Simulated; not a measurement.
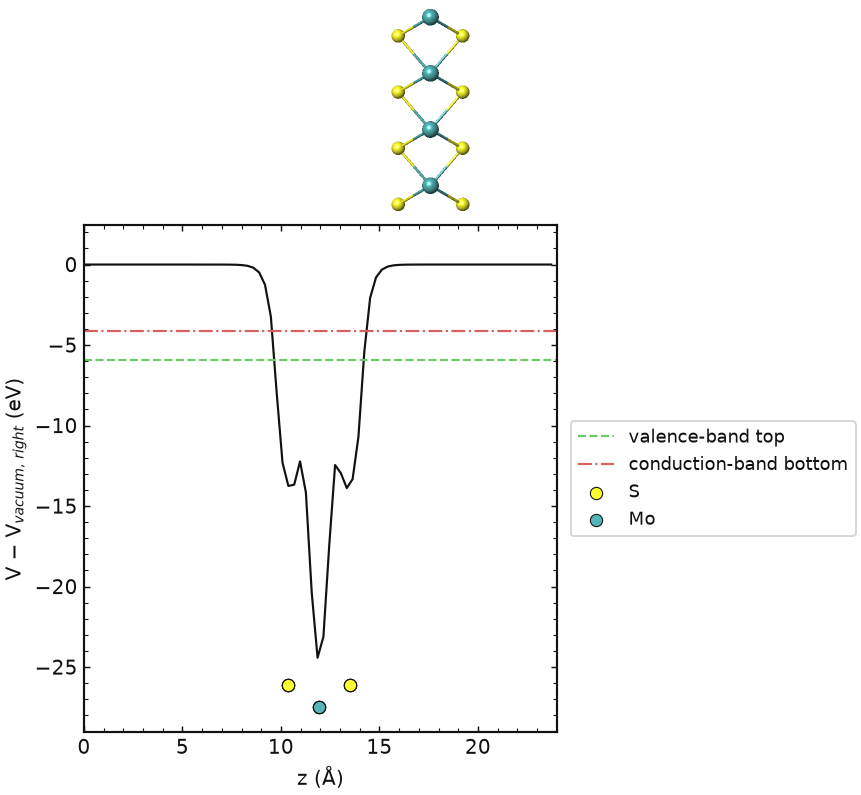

Plane-averaged electrostatic potential energy of an electron across the slab; circles at the bottom mark the heights of the atoms. The structure is drawn too.

System: a (001) slab cut from MoS₂ (R3m), ended by S planes, 12 atoms in the cell, the slab at its places in the relaxed adsorbed structure.

```
S Mo
1.0
     6.30590    0.00000    0.00000
    -3.15295    5.46107    0.00000
     0.00000    0.00000   24.01663
S Mo
8 4
Direct
  0.66667 0.33333 0.33310
  0.66667 0.83333 0.33310
  0.16667 0.33333 0.33310
  0.16667 0.83333 0.33310
  0.66630 0.33319 0.46349
  0.66649 0.83353 0.46379
  0.16555 0.33285 0.46351
  0.16712 0.83380 0.46365
  0.33322 0.16688 0.39835
  0.33330 0.66655 0.39841
  0.83293 0.16651 0.39831
  0.83319 0.66671 0.39846
```

Computed with an electronic-structure code: DFT PBE+D3(BJ), scalar-relativistic, plane waves, PAW, no spin polarisation, 3×3×1 k mesh, 420 eV cutoff, Gaussian smearing of 0.05 eV.

### What are the ionisation potential and the electron affinity of the slab?

From the vacuum level at the right face the ionisation potential is 5.92 eV and the electron affinity 4.14 eV; the left face gives the same. The slab's gap, their difference before rounding, is 1.78 eV. The two vacuum levels agree, so the slab has no net dipole along its normal.

### How thick are slab and vacuum?

The outermost atoms are 3.1 Å apart, which leaves 20.9 Å of vacuum in a cell 24.0 Å high.

The PBE+D3(BJ) single point behind this (12 atoms in its input) needed 5 s on 4 threads of Intel Xeon 6975P-C (Granite Rapids), with a peak memory of 1.4 GiB. Command: `dft run input.yaml --threads 4 --pin off --max-ram 10240MiB --backend cpu --events-out ev --progress --plain --runs-dir out`. The host was shared with other jobs. The program was a development build.
